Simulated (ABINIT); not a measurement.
## Diamond (Fd-3m, 2 atoms a cell): a self-consistent loop beyond G0W0, cycle by cycle

Wanted: G0W0 and self-consistent gaps of Diamond (Fd-3m, 2 atoms a cell), with the cost of the cycles.

Main program and level: ABINIT 10.8.3; LDA and many-body steps on it, plane waves.

**Experimental background.**

- Gap 5.47 eV: experimental band gap used as input; bulk crystal (quoted in “Enhanced Electron Emission Performance and Air‐Surface Stability in ScO‐Terminated Diamond for Thermionic Energy Converters”, 2024, pmc:11600692).

- Gap 5.5 eV: band gap, experimental literature value; bulk crystal (quoted in “Fermi level pinning by defects can explain the large reported carbon 1s binding energy variations in diamond”, 2019, arxiv:1902.02958).

## 1. The structure

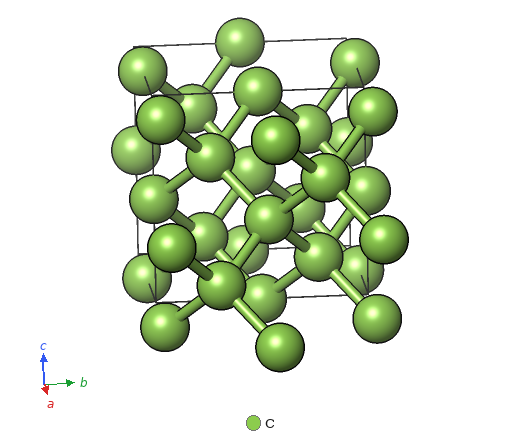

The cell as given, slightly off an axis (carbon green). 2×1×1 cells are drawn. This picture shows the conventional cell, with its axes. Some periodic images of atoms are drawn too.

The cell and positions come from the Crystallography Open Database and are kept as given unless a step says otherwise.

## 2. Empty states on the mesh, 6×6×6 mesh, 66 bands

This step: ABINIT 10.8.3; DFT, LDA, plane waves, norm-conserving pseudopotentials.

The sums over transitions need many empty states on a uniform mesh; this step solves for them.

run.abi

```
acell 3*1.0 Angstrom
rprim 
  -0.000000000000 1.783370000000 1.783370000000
  1.783370000000 -0.000000000000 1.783370000000
  1.783370000000 1.783370000000 0.000000000000
ntypat 1
znucl 6
natom 2
typat 1 1
xred 
  0.000000000000 0.000000000000 -0.000000000000
  0.250000000000 0.250000000000 0.250000000000
pp_dirpath "pseudos"
pseudos "C.upf"
ecut 37
ngkpt 6 6 6
nshiftk 1
shiftk 0 0 0
kptopt 1
chksymbreak 0
irdden 1
istwfk *1
nband 66
prtvol 0
optdriver 6
gwr_task "HDIAGO"
paral_kgb 0
occopt 1
indata_prefix "in"
outdata_prefix "out"
tmpdata_prefix "tmp"
```

On the command line:

```
$ OMP_NUM_THREADS=1 mpirun -n 4 abinit run.abi > log
```

The program printed:

```text
.Version 10.8.3 of ABINIT. v10.8.2 released Aug 2026.

 Symmetries : space group Fd -3 m (#227); Bravais cF (face-center cubic)
[... echo of the input left out ...]
== DATASET  1 ==================================================================
-   mpi_nproc: 4, omp_nthreads: 1 (-1 if OMP is not activated)

--- !DatasetInfo
iteration_state: {dtset: 1, }
dimensions: {natom: 2, nkpt: 16, mband: 66, nsppol: 1, nspinor: 1, nspden: 1, mpw: 869, }
cutoff_energies: {ecut:  37.0, pawecutdg:  -1.0, }
[...]
Indirect band gap semiconductor
 Fundamental gap:     4.162 (eV)
   VBM:    10.035 (eV) at k: [ 0.0000E+00,  0.0000E+00,  0.0000E+00]
   CBM:    14.197 (eV) at k: [ 3.3333E-01,  3.3333E-01,  0.0000E+00]
 Direct gap:         5.561 (eV) at k: [ 0.0000E+00,  0.0000E+00,  0.0000E+00]

== END DATASET(S) ==============================================================
================================================================================

 -outvars: echo values of variables after computation  --------
           etotal      0.0000000000E+00
            nband          66
             nkpt          16
          spgroup         227
 [... the other variables as echoed above ...]

 Calculation completed.
```

The job ended after 4.5 s (4 MPI ranks of Arm Neoverse V1, shared host; peak memory 0.27 GiB).

Numbers from this step:

```
gap                                                           : 4.162 eV
k of the valence top                                          : 0, 0, 0
k of the conduction bottom                                    : 0.3333, 0.3333, 0
least direct gap                                              : 5.561 eV
k points computed                                             : 16
lowest point of the top converged band, above the valence top : 128.3098 eV
```

On this mesh the gap is 4.162 eV.

The density comes from a self-consistent run that is not shown.

## 3. Screening, 6×6×6 mesh, 58 bands, screening to 244.9 eV

The RPA dielectric matrix is built and inverted for each q.

This step: RPA screening on LDA, plane waves, norm-conserving pseudopotentials.

run.abi, as its differences from that of step 2:

```diff
@@ -20,10 +20,11 @@
 chksymbreak 0
-irdden 1
 istwfk *1
-nband 66
-prtvol 0
-optdriver 6
-gwr_task "HDIAGO"
-paral_kgb 0
 occopt 1
+irdwfk 1
+optdriver 3
+nband 58
+ecuteps 9
+inclvkb 2
+awtr 1
+symchi 1
 indata_prefix "in"
```

The program printed:

```text
.Version 10.8.3 of ABINIT. v10.8.2 released Aug 2026.

 Symmetries : space group Fd -3 m (#227); Bravais cF (face-center cubic)
[... echo of the input left out ...]
== DATASET  1 ==================================================================
-   mpi_nproc: 4, omp_nthreads: 1 (-1 if OMP is not activated)

--- !DatasetInfo
iteration_state: {dtset: 1, }
dimensions: {natom: 2, nkpt: 16, mband: 58, nsppol: 1, nspinor: 1, nspden: 1, mpw: 869, }
cutoff_energies: {ecut:  37.0, pawecutdg:  -1.0, }
electrons: {nelect:   8.00000000E+00, charge:   0.00000000E+00, occopt:   1.00000000E+00, tsmear:   1.00000000E-02, }

 SCREENING: Calculation of the susceptibility and dielectric matrices

 Based on a program developped by R.W. Godby, V. Olevano, G. Onida, and L. Reining.
 Incorporated in ABINIT by V. Olevano, G.-M. Rignanese, and M. Torrent.
.Using double precision arithmetic ; gwpc =  8

[... cell and pseudopotentials left out ...]
--------------------------------------------------------------------------------

 ==== K-mesh for the wavefunctions ====
 Number of points in the irreducible wedge :    16
[... list of points left out ...]
 Together with 48 symmetry operations and time-reversal symmetry
 yields   216 points in the full Brillouin Zone.

 ==== Q-mesh for the screening function ====
 Number of points in the irreducible wedge :    16
[... list of points left out ...]
 Together with 48 symmetry operations and time-reversal symmetry
 yields   216 points in the full Brillouin Zone.

 setmesh: FFT mesh size selected  =    20x   20x   20
          total number of points  =         8000

 vcoul_init : cutoff-mode = AUXILIARY_FUNCTION
 q-points for optical limit:   1
     1)      0.000010    0.000020    0.000030

- screening: taking advantage of time-reversal symmetry
- Maximum band index for partially occupied states nbvw = 4
- Remaining bands to be divided among processors   nbcw = 54
- Number of bands treated by each node ~13

 Number of electrons calculated from density =    8.0000; Expected =    8.0000
 average of density, n =  0.104505
 r_s =    1.3170
 omega_plasma =   31.1835 [eV]

 calculating chi0 at frequencies [eV] :
  1    0.000000E+00    0.000000E+00
  2    0.000000E+00    3.118352E+01

--------------------------------------------------------------------------------
  q-point number  1        q = ( 0.000000, 0.000000, 0.000000) [r.l.u.]
--------------------------------------------------------------------------------
[... chi0 elements left out ...]
 For q-point:  0.000010 0.000020 0.000030
  dielectric constant =   5.7750
  dielectric constant without local fields =   6.2256

  Average fulfillment of the sum rule on Im[epsilon] for q-point    1 :     86.16  [%]
[... wings left out ...]
  q-point number  2        q = ( 0.166667, 0.000000, 0.000000) [r.l.u.]
--------------------------------------------------------------------------------
[... chi0 elements left out ...]
  Average fulfillment of the sum rule on Im[epsilon] for q-point    2 :     96.79  [%]

 [... 14 further q-points ...]
```

Wall time 10 s (4 MPI ranks); peak memory 0.43 GiB.

Numbers from this step:

```
ε∞ with local fields, on this mesh, along the program's q direction : 5.775
the same without local fields                                       : 6.226
plasma frequency                                                    : 31.18 eV
plane waves in the screening matrix                                 : 113
```

Local fields lower ε∞ by 7 %. On a Γ-centred mesh this coarse the value itself is usually too large, while a short band sum pulls it down.

## 4. G0W0

The self-energy is evaluated for the states that the input lists, and the levels follow from it, in one-shot runs by the linearised quasiparticle equation.

This step: G0W0 on LDA, plane waves, norm-conserving pseudopotentials.

run.abi, as its differences from that of step 3:

```diff
@@ -23,8 +23,21 @@
 irdwfk 1
-optdriver 3
+optdriver 4
 nband 58
+gwcalctyp 0
+ecutsigx 37
+symsigma 1
+nkptgw 4
+kptgw 
+  0.0000000000 0.0000000000 0.0000000000
+  0.3333333333 0.3333333333 0.0000000000
+  0.5000000000 0.0000000000 0.0000000000
+  0.5000000000 0.5000000000 0.0000000000
+bdgw 
+  2 7
+  3 6
+  3 6
+  3 6
 ecuteps 9
-inclvkb 2
-awtr 1
-symchi 1
+irdscr 1
+ppmodel 1
 indata_prefix "in"
```

The program printed:

```text
.Version 10.8.3 of ABINIT. v10.8.2 released Aug 2026.

 Symmetries : space group Fd -3 m (#227); Bravais cF (face-center cubic)
[... echo of the input left out ...]
== DATASET  1 ==================================================================
-   mpi_nproc: 4, omp_nthreads: 1 (-1 if OMP is not activated)

--- !DatasetInfo
iteration_state: {dtset: 1, }
dimensions: {natom: 2, nkpt: 16, mband: 58, nsppol: 1, nspinor: 1, nspden: 1, mpw: 869, }
cutoff_energies: {ecut:  37.0, pawecutdg:  -1.0, }
electrons: {nelect:   8.00000000E+00, charge:   0.00000000E+00, occopt:   1.00000000E+00, tsmear:   1.00000000E-02, }

 SIGMA: Calculation of the GW corrections

 Based on a program developped by R.W. Godby, V. Olevano, G. Onida, and L. Reining.
 Incorporated in ABINIT by V. Olevano, G.-M. Rignanese, and M. Torrent.
.Using double precision arithmetic ; gwpc =  8

[... cell and pseudopotentials left out ...]
--------------------------------------------------------------------------------

 ==== K-mesh for the wavefunctions ====
 Number of points in the irreducible wedge :    16
[... list of points left out ...]
 Together with 48 symmetry operations and time-reversal symmetry
 yields   216 points in the full Brillouin Zone.

 ==== Q-mesh for screening function ====
 Number of points in the irreducible wedge :    16
[... list of points left out ...]
 Together with 48 symmetry operations and time-reversal symmetry
 yields   216 points in the full Brillouin Zone.

 vcoul_init : cutoff-mode = AUXILIARY_FUNCTION
 q-points for optical limit:   1
     1)      0.000010    0.000020    0.000030
 setmesh: FFT mesh size selected  =    32x   32x   32
          total number of points  =        32768

 Number of electrons calculated from density =    8.0000; Expected =    8.0000
 average of density, n =  0.104505
 r_s =    1.3170
 omega_plasma =   31.1835 [eV]

 === KS Band Gaps ===
  >>>> For spin  1
   Minimum direct gap =   5.5609 [eV], located at k-point      :   0.0000  0.0000  0.0000
   Fundamental gap    =   4.1619 [eV], Top of valence bands at :   0.0000  0.0000  0.0000
                                       Bottom of conduction at :   0.3333  0.3333  0.0000
 SIGMA fundamental parameters:
 PLASMON POLE MODEL  1
 number of plane-waves for SigmaX                  869
 number of plane-waves for SigmaC and W            113
 number of plane-waves for wavefunctions           869
 number of bands                                    58
 number of independent spin polarizations            1
 number of spinorial components                      1
 number of k-points in IBZ                          16
 number of q-points in IBZ                          16
 number of symmetry operations                      48
 number of k-points in BZ                          216
 number of q-points in BZ                          216
 number of frequencies for dSigma/dE                 9
 frequency step for dSigma/dE [eV]                0.25
 number of omega for Sigma on real axis              0
 max omega for Sigma on real axis  [eV]           0.00
 zcut for avoiding poles [eV]                     0.10

 EPSILON^-1 parameters (SCR file):
 dimension of the eps^-1 matrix on file            113
 dimension of the eps^-1 matrix used               113
 number of plane-waves for wavefunctions           869
 number of bands                                    58
 number of q-points in IBZ                          16
 number of frequencies                               2
 number of real frequencies                          1
 number of imag frequencies                          1

 matrix elements of self-energy operator (all in [eV])

 Perturbative Calculation

--- !SelfEnergy_ee
iteration_state: {dtset: 1, }
kpoint     : [   0.000,    0.000,    0.000, ]
spin       : 1
KS_gap     :    5.561
QP_gap     :    7.393
Delta_QP_KS:    1.832
data: !SigmaeeData |
     Band     E0 <VxcDFT>   SigX SigC(E0)      Z dSigC/dE  Sig(E)    E-E0       E
        2  10.035 -16.825 -19.311   1.592   0.830  -0.205 -17.567  -0.742   9.293
        3  10.035 -16.825 -19.311   1.592   0.830  -0.205 -17.567  -0.742   9.293
        4  10.035 -16.825 -19.311   1.592   0.830  -0.205 -17.567  -0.742   9.293
        5  15.596 -15.621  -9.487  -4.822   0.831  -0.203 -14.531   1.090  16.687
        6  15.596 -15.621  -9.487  -4.822   0.831  -0.203 -14.531   1.090  16.687
        7  15.596 -15.621  -9.487  -4.822   0.831  -0.203 -14.531   1.090  16.687

--- !SelfEnergy_ee
iteration_state: {dtset: 1, }
kpoint     : [   0.333,    0.333,    0.000, ]
spin       : 1
KS_gap     :    9.488
QP_gap     :   11.263
Delta_QP_KS:    1.775
data: !SigmaeeData |
     Band     E0 <VxcDFT>   SigX SigC(E0)      Z dSigC/dE  Sig(E)    E-E0       E
[...]
--- !SelfEnergy_ee
iteration_state: {dtset: 1, }
kpoint     : [   0.500,    0.000,    0.000, ]
spin       : 1
KS_gap     :   11.232
QP_gap     :   13.343
Delta_QP_KS:    2.112
data: !SigmaeeData |
     Band     E0 <VxcDFT>   SigX SigC(E0)      Z dSigC/dE  Sig(E)    E-E0       E
[...]
--- !SelfEnergy_ee
iteration_state: {dtset: 1, }
kpoint     : [   0.500,    0.500,    0.000, ]
spin       : 1
KS_gap     :   11.077
QP_gap     :   12.870
Delta_QP_KS:    1.793
data: !SigmaeeData |
     Band     E0 <VxcDFT>   SigX SigC(E0)      Z dSigC/dE  Sig(E)    E-E0       E
[...]
4   3.718 -15.857 -20.626   3.430   0.813  -0.230 -16.946  -1.089   2.629
        5  14.795 -13.770  -8.046  -4.889   0.843  -0.186 -13.066   0.704  15.499
        6  14.795 -13.770  -8.046  -4.889   0.843  -0.186 -13.066   0.704  15.499

== END DATASET(S) ==============================================================
================================================================================

 -outvars: echo values of variables after computation  --------
           etotal      0.0000000000E+00
            nband          58
             nkpt          16
          spgroup         227
 [... the other variables as echoed above ...]

 Calculation completed.
```

The job ended after 6.9 s (4 MPI ranks; peak memory 0.49 GiB).

This step gave:

```
G0W0 gap on the mesh                         : 5.652 eV
starting gap on the mesh                     : 4.162 eV
k of the valence top                         : 0, 0, 0
k of the conduction bottom                   : 0.3333, 0.3333, 0
Z at the valence top                         : 0.83
Z at the conduction bottom                   : 0.84
least direct G0W0 gap on the computed points : 7.394 eV
```

The gap on the mesh goes from 4.16 eV to 5.65 eV, a correction of +1.49 eV.

## 5. evGW0, cycle 1

This step: evGW0 on LDA, plane waves, norm-conserving pseudopotentials.

run.abi, as its differences from that of step 4:

```diff
@@ -25,16 +25,40 @@
 nband 58
-gwcalctyp 0
+gwcalctyp 10
 ecutsigx 37
 symsigma 1
-nkptgw 4
+nkptgw 16
 kptgw 
   0.0000000000 0.0000000000 0.0000000000
+  0.1666666667 0.0000000000 0.0000000000
+  0.3333333333 0.0000000000 0.0000000000
+  0.5000000000 0.0000000000 0.0000000000
+  0.1666666667 0.1666666667 0.0000000000
+  0.3333333333 0.1666666667 0.0000000000
+  0.5000000000 0.1666666667 0.0000000000
+  -0.3333333333 0.1666666667 0.0000000000
+  -0.1666666667 0.1666666667 0.0000000000
   0.3333333333 0.3333333333 0.0000000000
-  0.5000000000 0.0000000000 0.0000000000
+  0.5000000000 0.3333333333 0.0000000000
+  -0.3333333333 0.3333333333 0.0000000000
   0.5000000000 0.5000000000 0.0000000000
+  0.5000000000 0.3333333333 0.1666666667
+  -0.3333333333 0.3333333333 0.1666666667
+  -0.3333333333 0.5000000000 0.1666666667
 bdgw 
-  2 7
-  3 6
-  3 6
-  3 6
+  1 8
+  1 8
+  1 8
+  1 8
+  1 8
+  1 8
+  1 8
+  1 8
+  1 8
+  1 8
+  1 8
+  1 8
+  1 8
+  1 8
+  1 8
+  1 8
 ecuteps 9
```

The program printed:

```text
.Version 10.8.3 of ABINIT. v10.8.2 released Aug 2026.

 Symmetries : space group Fd -3 m (#227); Bravais cF (face-center cubic)
[... echo of the input left out ...]
== DATASET  1 ==================================================================
-   mpi_nproc: 4, omp_nthreads: 1 (-1 if OMP is not activated)

--- !DatasetInfo
iteration_state: {dtset: 1, }
dimensions: {natom: 2, nkpt: 16, mband: 58, nsppol: 1, nspinor: 1, nspden: 1, mpw: 869, }
cutoff_energies: {ecut:  37.0, pawecutdg:  -1.0, }
electrons: {nelect:   8.00000000E+00, charge:   0.00000000E+00, occopt:   1.00000000E+00, tsmear:   1.00000000E-02, }

 SIGMA: Calculation of the GW corrections

 Based on a program developped by R.W. Godby, V. Olevano, G. Onida, and L. Reining.
 Incorporated in ABINIT by V. Olevano, G.-M. Rignanese, and M. Torrent.
.Using double precision arithmetic ; gwpc =  8

[... cell and pseudopotentials left out ...]
--------------------------------------------------------------------------------

 ==== K-mesh for the wavefunctions ====
 Number of points in the irreducible wedge :    16
[... list of points left out ...]
 Together with 48 symmetry operations and time-reversal symmetry
 yields   216 points in the full Brillouin Zone.

 ==== Q-mesh for screening function ====
 Number of points in the irreducible wedge :    16
[... list of points left out ...]
 Together with 48 symmetry operations and time-reversal symmetry
 yields   216 points in the full Brillouin Zone.

 vcoul_init : cutoff-mode = AUXILIARY_FUNCTION
 q-points for optical limit:   1
     1)      0.000010    0.000020    0.000030
 setmesh: FFT mesh size selected  =    32x   32x   32
          total number of points  =        32768

 Number of electrons calculated from density =    8.0000; Expected =    8.0000
[...]
QP_gap     :   16.739
Delta_QP_KS:    2.084
data: !SigmaeeData |
     Band     E_DFT   <VxcDFT>   E(N-1)  <Hhartree>   SigX  SigC[E(N-1)]    Z     dSigC/dE  Sig[E(N)]  DeltaE  E(N)_pert E(N)_diago
[...]
--- !SelfEnergy_ee
iteration_state: {dtset: 1, }
kpoint     : [  -0.333,    0.500,    0.167, ]
spin       : 1
KS_gap     :   16.036
QP_gap     :   18.095
Delta_QP_KS:    2.060
data: !SigmaeeData |
     Band     E_DFT   <VxcDFT>   E(N-1)  <Hhartree>   SigX  SigC[E(N-1)]    Z     dSigC/dE  Sig[E(N)]  DeltaE  E(N)_pert E(N)_diago
[...]
7    24.455   -16.320    24.455    40.775    -7.176    -7.508     0.790    -0.265   -15.027     1.293    25.748    26.091
        8    24.455   -16.320    24.455    40.775    -7.176    -7.508     0.790    -0.265   -15.027     1.293    25.748    26.091

 New Fermi energy :        4.451930E-01 Ha ,    1.211432E+01 eV
 New Exchange energy :    -3.190408E+00 Ha ,   -8.681543E+01 eV

 === QP Band Gaps ===
  >>>> For spin  1
   Minimum direct gap =   7.7672 [eV], located at k-point      :   0.0000  0.0000  0.0000
   Fundamental gap    =   5.9471 [eV], Top of valence bands at :   0.0000  0.0000  0.0000
                                       Bottom of conduction at :   0.3333  0.3333  0.0000

 writing QP data on file : out_QPS

 Convergence of QP corrections
 >>>>> For spin  1 <<<<<
.  kptgw no:  1; Maximum DeltaE = (  -1.495   0.043) for band index:  1
.  kptgw no:  2; Maximum DeltaE = (  -1.557   0.011) for band index:  1
.  kptgw no:  3; Maximum DeltaE = (  -1.589   0.003) for band index:  1
[...]
.  kptgw no: 15; Maximum DeltaE = (  -1.681   0.003) for band index:  1
.  kptgw no: 16; Maximum DeltaE = (  -1.609   0.001) for band index:  1

== END DATASET(S) ==============================================================
================================================================================

 -outvars: echo values of variables after computation  --------
           etotal      0.0000000000E+00
            nband          58
             nkpt          16
          spgroup         227
 [... the other variables as echoed above ...]

 Calculation completed.
```

Run time: 1.7 min. Hardware: 4 MPI ranks; peak memory 0.7 GiB; 6.8 min of CPU time.

Numbers from this step:

| Quantity | Value |
| --- | --- |
| quasiparticle gap on the mesh | 5.947 eV |
| gap of the density functional on the mesh | 4.162 eV |
| k of the valence top | 0, 0, 0 |
| k of the conduction bottom | 0.3333, 0.3333, 0 |
| Z at the valence top | 0.83 |
| Z at the conduction bottom | 0.84 |
| least direct quasiparticle gap on the computed points | 7.767 eV |

Against G0W0 in ABINIT (6×6×6 mesh, 58 bands, screening to 244.9 eV, Godby-Needs plasmon pole), the gap moves by +0.295 eV. This first cycle still uses the starting levels; it takes the full correction, at all points of the mesh, and its linearised value is 5.652 eV.

[end of part 1 of 3]

[Paths, hosts, dates, memory and timing lines, banners, echoed tables and standing remarks are left out of the program output.]

[Logs are printed without paths, hosts, clocks, repeated set-up lines and the standing remarks that a program may print on its own settings, such as how far it seeks lower states.]

[Runs of the session that timed out or met a known fault of the program may be left out.]

[Hosts, paths, dates, database ids (printed as entryN), source tags and the programs' standing remarks are cut or masked in the printed files.]

[G0W0 gaps are taken among the corrected bands and points alone; a level outside them can change the order at an edge.]

[Where the unnamed code stands beside ABINIT at settings called matched, ABINIT's density can come from a denser mesh and the files from another edition; pairs whose starting gaps differed by over 0.03 eV were left out, so agreement reads better than it is.]
